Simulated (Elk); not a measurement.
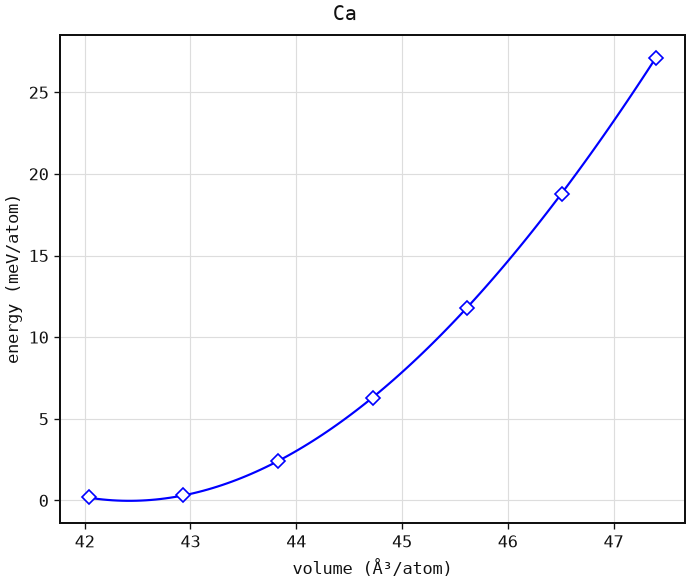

Plotted: energy against volume for Ca, space group P6_3/mmc (No. 194).

Starting cell:
```cif
data_structure
_symmetry_space_group_name_H-M 'P 1'
_symmetry_Int_Tables_number 1
_cell_length_a 3.9800
_cell_length_b 3.9800
_cell_length_c 6.5200
_cell_angle_alpha 90.000
_cell_angle_beta 90.000
_cell_angle_gamma 120.000
_cell_volume 89.44
loop_
_atom_site_label
_atom_site_type_symbol
_atom_site_fract_x
_atom_site_fract_y
_atom_site_fract_z
_atom_site_occupancy
Ca1 Ca 0.66667 0.33333 0.75000 1
Ca2 Ca 0.33333 0.66667 0.25000 1
```

How it was computed, with Elk 11.2.3 (patched build): all-electron LAPW DFT, no spin polarisation; energies at scaled volumes of the given cell, shape and fractions fixed, counted from the fit's minimum, third-order Birch-Murnaghan fit. Level: PBE.

| setting | value |
| --- | --- |
| k mesh | 8×8×4 |
| occupations | Fermi–Dirac |
| smearing width | 0.05 eV |
| potentials | APW+lo converged |
| program settings | rgkmax 10 |

### How stiff is the solid, and where is its volume at rest?

A third-order Birch–Murnaghan fit gives V0 = 42.42 Å³/atom, B0 = 17.6 GPa and B′ = 3.5.

Keep in mind: shape and atomic fractions are frozen while scaling, which makes layered, chain and framework solids too stiff.

The computed values:

```tsv
volume (Å³/atom)	energy (meV/atom)
42.04	0.19
42.93	0.33
43.83	2.42
44.72	6.30
45.62	11.81
46.51	18.79
47.40	27.12
```

Run time: the PBE single point behind this (2 atoms in its input) took 6.2 min (wall time) on 4 threads of Arm Neoverse V2. Launch command: `OMP_NUM_THREADS=4 elk`. The host was shared with other jobs.
